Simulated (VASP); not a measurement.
Consider MgI2.

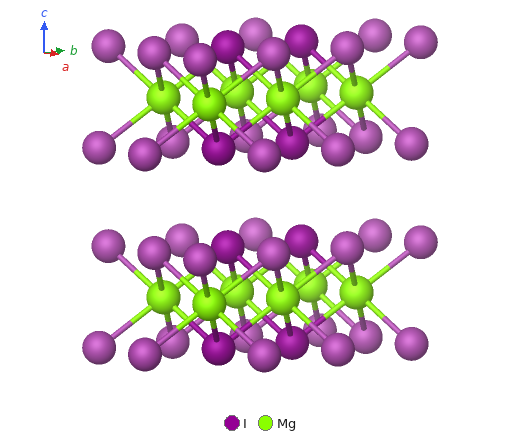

The structure (iodine purple, magnesium green). 1×2×1 cells are drawn. Some periodic images of atoms are drawn too.

The cell holds 6 atoms: 4 I and 2 Mg. Cell: a = 4.140 Å, b = 4.140 Å, c = 25.320 Å, α = 90.0°, β = 90.0°, γ = 120.0°. It derives from MgI2. Vacuum lies along c.

```
I Mg
1.0
     4.14000    0.00000    0.00000
    -2.07000    3.58535    0.00000
     0.00000    0.00000   25.32000
I Mg
4 2
Direct
  0.33333 0.66667 0.70214
  0.66667 0.33333 0.56979
  0.33333 0.66667 0.43021
  0.66667 0.33333 0.29786
  0.00000 0.00000 0.63578
  0.00000 0.00000 0.36422
```

Method: PBE with D3(BJ); plane waves and PAW (I, Mg) (VASP 6.6.1). Run with PAW datasets (I, Mg), PAW release PBE 64, 9×9×1 k-mesh, ENCUT 300 eV, ISMEAR 0, SIGMA 0.05 eV. Semilocal band edges put the ionisation potential too low and the gap too small. Spin-orbit coupling is left out, which matters for the heavy elements here. The cell in the plane was kept as given and was not relaxed here.

Means over bins of 0.080 eV.

Q: Predict the density of states against energy.

The most electronegative element, I, holds 98 % of the projected states in the top 2.5 eV of the filled bands. The most distinct maxima of the density of states (total) lie at -11.10, -0.67, -0.51, 5.93 and 7.21 eV, the highest at -11.1 eV.

The density of states has structure finer than the step of the table below, so its rows give means over 2 eV, whole bins alone (the curve runs from -12.0 to 10.7 eV). Peaks (eV: height): total -11.1: 22.2, -0.7: 15.7, -0.5: 20.5, 5.9: 15.0; I s -11.1: 16.7; I p -2.8: 3.75, -1.1: 5.82, -0.7: 8.48, -0.5: 11.4; I d 5.9: 1.21, 6.7: 1.14, 7.2: 1.28, 7.4: 1.23; Mg s 3.9: 0.698, 4.2: 1.04, 4.5: 1.33, 4.7: 0.853.

Means over bins of 0.080 eV. Table of density of states by energy, zero at the valence-band top; means over each step; values in states/eV/cell:

```
energy (eV)   total      I s     I p      I d     Mg s     Mg p
        -10  0.0702   0.0531  6.4e-5        0   3.1e-5   6.1e-5
         -8       0        0       0        0        0        0
         -6       0        0       0        0        0        0
         -4    1.60   0.0306   0.543  0.00464   0.0920  0.00217
         -2    5.70   0.0458    2.51   0.0141   0.0367   0.0821
          0    4.70  0.00668    2.60  0.00627  0.00282   0.0224
          2       0        0       0        0        0        0
          4    2.02   0.0553   0.280    0.106    0.347   0.0123
          6    5.74    0.157   0.324    0.495   0.0232    0.241
          8    7.08   0.0523   0.487    0.663   0.0187    0.290
```

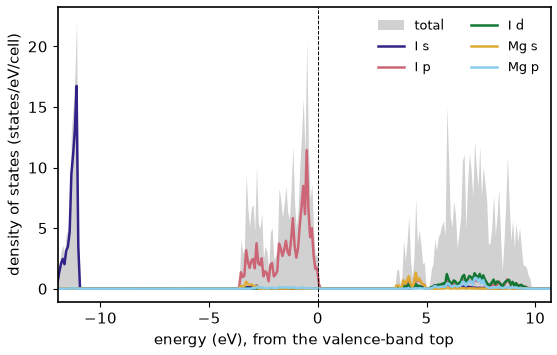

Density of states, plotted against energy.

Measured cost of this study's runs, whether or not they are used above (VASP, PBE+D3(BJ), MgI2, 6 atoms, k-mesh 9×9×1, cutoff 300 eV), all on 2 MPI ranks of Intel Xeon 6975P-C (Granite Rapids), shared host:

| run | wall time |
| --- | --- |
| relaxation of atoms | 15 s |
| SCF, bands and DOS | 30 s |

[Lines on the potential files, build, host, timing and source positions are cut from VASP's logs without a mark.]

[Logs are printed without paths, hosts, clocks, repeated set-up lines and the standing remarks that a program may print on its own settings, such as how far it seeks lower states.]

[Hosts, paths, dates, database ids (printed as entryN), source tags and the programs' standing remarks are cut or masked in the printed files.]

[Runs that stopped without an error message from VASP are left out.]

[In band tables of VASP the shares of atoms and orbitals are scaled to a sum of 1 inside the atoms' spheres.]
